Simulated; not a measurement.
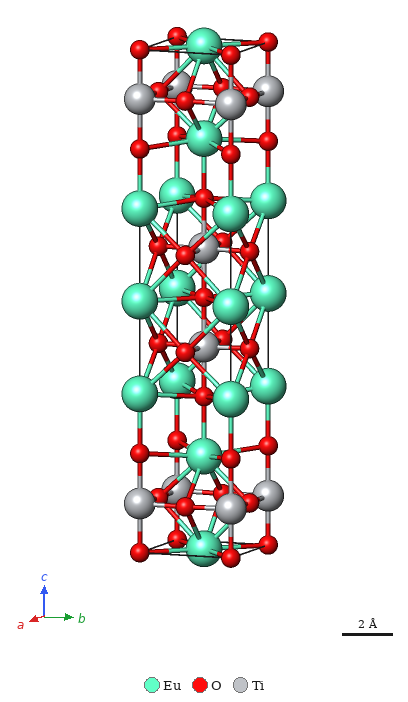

The structure as given in the input (ball-and-stick view of the cell 2 times as large as that of the calculation, set on its symmetry axes, seen slightly off an axis). An atom can appear more than once, as a periodic image.

## Eu3Ti2O7: geometry relaxation (part 1 of 3)

System: Eu3Ti2O7 (I4/mmm, 12 atoms in the cell).
Method: DFT PBE+U, scalar-relativistic, plane waves, PAW, Ueff = 6 eV on Eu f; Ueff = 4 eV on Ti d, spin-polarised.

The structure derives from a Materials Project entry.

Input file:
```yaml
crystal:
  lattice:
    - [-1.96961074, 1.96961074, 10.17103315]
    - [1.96961074, -1.96961074, 10.17103315]
    - [1.96961074, 1.96961074, -10.17103315]
  atoms:
    - { symbol: Eu, position: [0.315704, 0.315704, 0.0], spin: 7.35 }
    - { symbol: Eu, position: [0.684296, 0.684296, 0.0], spin: 7.35 }
    - { symbol: Eu, position: [0.5, 0.5, 0.0], spin: 7.52 }
    - { symbol: O, position: [0.596485, 0.096485, 0.5] }
    - { symbol: O, position: [0.403515, 0.903515, 0.5] }
    - { symbol: O, position: [0.096485, 0.596485, 0.5] }
    - { symbol: O, position: [0.903515, 0.403515, 0.5] }
    - { symbol: O, position: [0.197219, 0.197219, 0.0] }
    - { symbol: O, position: [0.802781, 0.802781, 0.0] }
    - { symbol: O, position: [0.0, 0.0, 0.0] }
    - { symbol: Ti, position: [0.097862, 0.097862, 0.0] }
    - { symbol: Ti, position: [0.902138, 0.902138, 0.0] }
basis:
  ecutwfc: 420
kpoints:
  mp_grid: { grid: [8, 8, 8] }
hamiltonian:
  xc: pbe
  hubbard:
    sites:
      - { species: Eu, l: f, u_eff: 6.0 }
      - { species: Ti, l: d, u_eff: 4.0 }
scf:
  occupations: { method: gaussian, width: 0.1 }
output:
  forces: true
  stress: true
  eigenvalues: true
  populations: true
  hubbard: { sites: [{ species: Eu, l: f }] }
magnetization:
  spin_polarized: true
relax:
  adjacent_minimum: "off"
  f_tol: 0.05
  max_steps: 80
  cell: { stress_tol: 0.5 }
```

Run on 8 threads of Arm Neoverse V2, 24 GiB of memory available, shared host.

Command:
```bash
dft run input.yaml --threads 8 --pin off --max-ram 14336MiB --backend cpu --events-out ev --progress --plain --runs-dir out
```

Log:
```
basis.fft_grid_basis auto: the FFT boxes are laid along the combinations [[1, 0, 1], [0, 1, 1], [0, 0, 1]] of the cell's own vectors, 3.939, 3.939 and 10.546 Å long. The dense box has 27×27×72 points. Along the cell's own vectors, as sized, it would have 72×72×72, 7.11 times as many. Of the 16 symmetry operations that the crystal satisfies within crystal.symmetry.tolerance (time reversal apart; of a slab, those that keep its plane) the dense box along the cell's own vectors carries 16, and the one as laid loses 12 of those. basis.fft_grid_basis: typed keeps the cell's own vectors: state it where this run's energies or levels are differenced outside the engine with another run's, or held beside a run that keeps those vectors.
Eu: projections on atomic orbitals take those of the free atom [Kr 4d10] 4f7 5s2 5p6 5d0 6s2, of charge +0.00 (hamiltonian.pseudopotentials.projection_atoms); the dataset's partial waves leave at most 1.0e-3 of an orbital's norm unspanned inside its sphere
O: projections on atomic orbitals take those of the free atom [He] 2s2 2p4, of charge +0.00 (hamiltonian.pseudopotentials.projection_atoms); the dataset's partial waves leave at most 1.9e-8 of an orbital's norm unspanned inside its sphere
Ti: projections on atomic orbitals take those of the free atom [Ne] 3s2 3p6 3d2 4s2, of charge +0.00 (hamiltonian.pseudopotentials.projection_atoms); the dataset's partial waves leave at most 4.1e-7 of an orbital's norm unspanned inside its sphere
Engine: dft, aarch64-unknown-linux-gnu
Pseudopotentials: kind: paw
Pseudopotential: Eu, paw, valence charge 17, recommended cutoff 420 eV (normal), Eu.paw
Pseudopotential: O, paw, valence charge 6, recommended cutoff 420 eV (normal), O.paw
Pseudopotential: Ti, paw, valence charge 12, recommended cutoff 420 eV (normal), Ti.paw
Functional definition: PBE
  parameter kappa = 0.804
  parameter beta = 0.06672455060314922
  exchange = pbe_x(kappa = kappa, mu = beta*pi^2/3)
  correlation = pbe_c(beta = beta)
Crystal: 12 atoms, lattice volume = 157.829 Å³
Basis set: ecut = 420 eV, 3069 PW (Γ), FFT grids on a1+a3, a2+a3, a3, exchange–correlation on 54×54×144 points (8 copies of the dense FFT grid, shifted against one another)
Bands: 84, of which v1, the nominal top of the filled ones, is band 59 counted from 1 (58 counted from 0)
Symmetry: 16 space group operations
Space group: I4/mmm (ITA 139), of the structure as read, at distance tolerance 5.4e-5 Å
Magnetic group: BNS 139.531 (UNI 1191), of the structure as read, at distance tolerance 5.4e-5 Å
k-points: 59 of 512
Non-local potential: Eu, projectors of the file, l = 0: 3, l = 1: 2, l = 2: 2, l = 3: 3
Non-local potential: O, projectors of the file, l = 0: 2, l = 1: 2, l = 2: 1
Non-local potential: Ti, projectors of the file, l = 0: 3, l = 1: 2, l = 2: 3, l = 3: 1
PAW form: soft (Blöchl's): semilocal exchange-correlation on the pseudo side does not see the compensation charge
PAW one-centre angular grid: Eu, 590 points (default); XC on 64 Gauss nodes
PAW one-centre angular grid: O, 110 points (default); XC on 64 Gauss nodes
PAW one-centre angular grid: Ti, 590 points (default); XC on 64 Gauss nodes
Initial density: superposition of atomic densities (chi_scale 0.1, normalization cell, long waves kept (reshape's long-wave potential 0.94 eV rms))
Starting moments: Σ|m| = 22.22 μB on 3 of 12 sites
Initial wavefunctions: pseudopotential atomic-orbital guess
Functional: x = pbe(κ = 0.804, μ = 0.2195149727645171), c = pbe(β = 0.06672455060314922)
SCF iter   1: F=—  HF=-35279.890831 eV  |F-HF|=—  |Δ(HF+E_count)|=         —  Δρ=2.46e-1 (↑2.46e-1 ↓2.11e-1)  dr2=3.38e1  dr2_m=7.26e1  M=20.533 μB ∫|m|=21.160 μB  β_m=1.00  ethr=3.10e-3  ⟨swp⟩=5.5  Hψ=38075  notcnv=0  defer=58
preconditioner: auto → Kerker (q_TF=auto, 2.596 Å⁻¹)  [metal: Δε(μ)=0.004 eV  Ē_g=13.206 eV  σ=0.100 eV  W_gap=0.02  n_scr=52 (ndim 8)  ℏωp=28.8 eV  f_vac=0.000  D(μ)=7.49/eV (n_scr^D=68)]
spin=Collinear: Kerker preconditioning applied to the charge; magnetization (m = ρ↑ − ρ↓) channel mixes plain (no charge-response kernel on spin).
SCF iter   2: F=—  HF=-35260.591398 eV  |F-HF|=—  |Δ(HF+E_count)|=    1.93e1  Δρ=5.85e-2 (↑5.85e-2 ↓3.06e-2)  dr2=1.23e1  dr2_m=1.80e0  M=20.925 μB ∫|m|=21.368 μB  β_m=1.00  ethr=3.10e-3  ⟨swp⟩=3.0  Hψ=24561  notcnv=0  defer=1081
SCF iter   3: F=—  HF=-35266.541649 eV  |F-HF|=—  |Δ(HF+E_count)|=    5.95e0  Δρ=4.06e-2 (↑4.06e-2 ↓1.88e-2)  dr2=1.60e1  dr2_m=4.58e-1  M=20.405 μB ∫|m|=20.848 μB  β_m=0.30  ethr=3.10e-3  ⟨swp⟩=3.7  Hψ=19076  notcnv=0  defer=1258
SCF iter   4: F=—  HF=-35274.334554 eV  |F-HF|=—  |Δ(HF+E_count)|=    7.79e0  Δρ=1.61e-2 (↑1.61e-2 ↓1.46e-2)  dr2=3.75e0  dr2_m=4.86e-2  M=20.925 μB ∫|m|=21.373 μB  β_m=1.00  ethr=3.10e-3  ⟨swp⟩=3.4  Hψ=15277  notcnv=0  defer=1248
SCF iter   5: F=—  HF=-35278.282397 eV  |F-HF|=—  |Δ(HF+E_count)|=    3.95e0  Δρ=8.68e-3 (↑8.68e-3 ↓8.12e-3)  dr2=1.42e0  dr2_m=9.71e-3  M=20.986 μB ∫|m|=21.435 μB  β_m=1.00  ethr=3.10e-3  ⟨swp⟩=3.3  Hψ=18590  notcnv=0  defer=1200
SCF iter   6: F=—  HF=-35280.343480 eV  |F-HF|=—  |Δ(HF+E_count)|=    2.06e0  Δρ=5.04e-3 (↑5.04e-3 ↓4.66e-3)  dr2=6.93e-1  dr2_m=1.87e-3  M=21.000 μB ∫|m|=21.454 μB  β_m=1.00  ethr=1.22e-3  ⟨swp⟩=3.2  Hψ=16043  notcnv=0  defer=1205
SCF iter   7: F=—  HF=-35281.529536 eV  |F-HF|=—  |Δ(HF+E_count)|=    1.19e0  Δρ=6.01e-3 (↑6.01e-3 ↓4.55e-3)  dr2=3.88e-1  dr2_m=2.85e-3  M=21.000 μB ∫|m|=21.449 μB  β_m=0.30  ethr=5.92e-4  ⟨swp⟩=3.6  Hψ=18698  notcnv=0  defer=1248
SCF iter   8: F=—  HF=-35282.089735 eV  |F-HF|=—  |Δ(HF+E_count)|=   5.60e-1  Δρ=8.44e-3 (↑8.44e-3 ↓3.11e-3)  dr2=4.04e-1  dr2_m=1.53e-2  M=20.998 μB ∫|m|=21.436 μB  β_m=0.30  ethr=3.32e-4  ⟨swp⟩=3.3  Hψ=16804  notcnv=0  defer=1162
SCF iter   9: F=—  HF=-35282.305944 eV  |F-HF|=—  |Δ(HF+E_count)|=   2.16e-1  Δρ=6.41e-3 (↑6.41e-3 ↓2.82e-3)  dr2=2.25e-1  dr2_m=7.58e-3  M=21.000 μB ∫|m|=21.440 μB  β_m=0.30  ethr=3.32e-4  ⟨swp⟩=2.7  Hψ=11589  notcnv=0  defer=1144
SCF iter  10: F=—  HF=-35282.398764 eV  |F-HF|=—  |Δ(HF+E_count)|=   9.28e-2  Δρ=2.19e-3 (↑2.12e-3 ↓2.19e-3)  dr2=5.67e-2  dr2_m=1.13e-3  M=21.000 μB ∫|m|=21.446 μB  β_m=1.00  ethr=1.92e-4  ⟨swp⟩=2.6  Hψ=10574  notcnv=0  defer=1144
SCF iter  11: F=—  HF=-35282.456166 eV  |F-HF|=—  |Δ(HF+E_count)|=   5.74e-2  Δρ=1.19e-3 (↑1.19e-3 ↓9.59e-4)  dr2=6.23e-3  dr2_m=1.16e-3  M=21.000 μB ∫|m|=21.447 μB  β_m=1.00  ethr=4.84e-5  ⟨swp⟩=2.6  Hψ=15674  notcnv=0  defer=1148
SCF iter  12: F=—  HF=-35282.487524 eV  |F-HF|=—  |Δ(HF+E_count)|=   3.14e-2  Δρ=1.41e-3 (↑1.41e-3 ↓5.58e-4)  dr2=5.61e-3  dr2_m=4.04e-4  M=21.000 μB ∫|m|=21.439 μB  β_m=1.00  ethr=5.32e-6  ⟨swp⟩=2.2  Hψ=15375  notcnv=0  defer=1144
SCF iter  13: F=—  HF=-35282.506299 eV  |F-HF|=—  |Δ(HF+E_count)|=   1.88e-2  Δρ=4.11e-4 (↑4.11e-4 ↓2.54e-4)  dr2=4.99e-4  dr2_m=3.98e-5  M=21.000 μB ∫|m|=21.431 μB  β_m=0.30  ethr=4.79e-6  ⟨swp⟩=2.3  Hψ=15445  notcnv=0  defer=1144
SCF iter  14: F=—  HF=-35282.515546 eV  |F-HF|=—  |Δ(HF+E_count)|=   9.25e-3  Δρ=3.41e-4 (↑3.41e-4 ↓2.02e-4)  dr2=3.52e-4  dr2_m=3.45e-5  M=21.000 μB ∫|m|=21.427 μB  β_m=0.30  ethr=4.27e-7  ⟨swp⟩=2.0  Hψ=14275  notcnv=0  defer=1144
Mixer restart at iter 14: flushing history
spin-set hold released at iteration 14 (site moments contracting): the magnetisation degrees of freedom join the quasi-Newton model from the next iteration; the mixer history was flushed
SCF iter  15: F=—  HF=-35282.520221 eV  |F-HF|=—  |Δ(HF+E_count)|=   4.67e-3  Δρ=2.95e-4 (↑2.95e-4 ↓1.93e-4)  dr2=3.01e-4  dr2_m=3.06e-5  M=21.000 μB ∫|m|=21.425 μB  β_m=0.65  ethr=3.01e-7  ⟨swp⟩=2.0  Hψ=11972  notcnv=0  defer=1144
SCF iter  16: F=—  HF=-35282.525104 eV  |F-HF|=—  |Δ(HF+E_count)|=   4.88e-3  Δρ=2.54e-4 (↑2.54e-4 ↓1.19e-4)  dr2=7.47e-5  dr2_m=3.74e-5  M=21.000 μB ∫|m|=21.414 μB  β_m=0.67  ethr=2.58e-7  ⟨swp⟩=2.0  Hψ=15435  notcnv=0  defer=1144
SCF iter  17: F=—  HF=-35282.525100 eV  |F-HF|=—  |Δ(HF+E_count)|=   3.63e-6  Δρ=8.36e-5 (↑8.36e-5 ↓6.07e-5)  dr2=4.94e-5  dr2_m=3.69e-6  M=21.000 μB ∫|m|=21.413 μB  β_m=0.71  ethr=6.39e-8  ⟨swp⟩=2.0  Hψ=14836  notcnv=0  defer=1140
SCF iter  18: F=—  HF=-35282.525100 eV  |F-HF|=—  |Δ(HF+E_count)|=   4.58e-7  Δρ=3.73e-5 (↑3.73e-5 ↓3.20e-5)  dr2=1.50e-5  dr2_m=8.05e-7  M=21.000 μB ∫|m|=21.411 μB  β_m=0.85  ethr=4.22e-8  ⟨swp⟩=1.5  Hψ=9886  notcnv=0  defer=1140
SCF iter  19: F=—  HF=-35282.525100 eV  |F-HF|=—  |Δ(HF+E_count)|=   2.20e-7  Δρ=2.85e-5 (↑2.85e-5 ↓1.38e-5)  dr2=3.85e-6  dr2_m=2.30e-7  M=21.000 μB ∫|m|=21.409 μB  β_m=0.69  ethr=1.28e-8  ⟨swp⟩=2.3  Hψ=13689  notcnv=0  defer=1140
SCF iter  20: F=—  HF=-35282.525099 eV  |F-HF|=—  |Δ(HF+E_count)|=   6.61e-7  Δρ=9.25e-6 (↑9.25e-6 ↓5.87e-6)  dr2=1.21e-6  dr2_m=1.91e-8  M=21.000 μB ∫|m|=21.409 μB  β_m=0.81  ethr=3.29e-9  ⟨swp⟩=2.3  Hψ=12962  notcnv=0  defer=1140
SCF iter  21: F=—  HF=-35282.525099 eV  |F-HF|=—  |Δ(HF+E_count)|=   9.27e-8  Δρ=3.59e-6 (↑3.59e-6 ↓3.05e-6)  dr2=2.62e-7  dr2_m=4.76e-9  M=21.000 μB ∫|m|=21.408 μB  β_m=0.83  ethr=1.03e-9  ⟨swp⟩=2.3  Hψ=14116  notcnv=0  defer=1140
SCF iter  22: F=—  HF=-35282.525099 eV  |F-HF|=—  |Δ(HF+E_count)|=   9.05e-9  Δρ=2.66e-6 (↑2.66e-6 ↓2.36e-6)  dr2=1.12e-7  dr2_m=3.02e-9  M=21.000 μB ∫|m|=21.408 μB  β_m=0.91  ethr=2.24e-10  ⟨swp⟩=1.9  Hψ=11810  notcnv=0  defer=1140
SCF iter  23: F=-35282.525099 eV  HF=-35282.525099 eV  |F-HF|=5.23e-8  |Δ(HF+E_count)|=   8.53e-9  Δρ=1.85e-6 (↑1.85e-6 ↓1.65e-6)  dr2=5.53e-8  dr2_m=4.55e-10  M=21.000 μB ∫|m|=21.408 μB  ethr=8.55e-11  ⟨swp⟩=17.2  Hψ=55941  notcnv=0
SCF 1 converged in 23 iterations: F = -35282.525099 eV  dr2 = 5.53e-8
  greatest PAW one-centre occupation: 1.000 electrons in one spin orbital (limit 2), on the Eu atom at site 1 (counted from 0), in its partial waves of l = 0
relax step   1: F+E_penalty+E_count = -35282.52509917 eV  Δ(F+E_penalty+E_count) = +0.000e0 eV  max|allowed force component| = 8.928e-1 eV/Å  Δτ_max = 0.0000 Å  P = +0.652 GPa  Ω = 157.829 Å³  (23 SCF iters, dr2 threshold 1.00e-7 eV, accepted)
Crystal: 12 atoms, lattice volume = 161.485 Å³
Basis set: ecut = 420 eV, 3167 PW (Γ), FFT grids on a1+a3, a2+a3, a3, exchange–correlation on 54×54×144 points (8 copies of the dense FFT grid, shifted against one another)
Initial density: handed on by an earlier stage of this run
Starting moments: Σ|m| = 22.22 μB on 3 of 12 sites; this step starts from the density that it was given
Initial wavefunctions: those handed on with the density
iter 1 solved again at ethr=5.27e-4 eV; its pass at ethr=3.10e-3 eV (dr2=6.17e-1 eV) is discarded
```

The PBE+U cell relaxation behind this (12 atoms in its input) took 2.5 min on 8 threads of Arm Neoverse V2. The machine was shared, and the program was a development build.
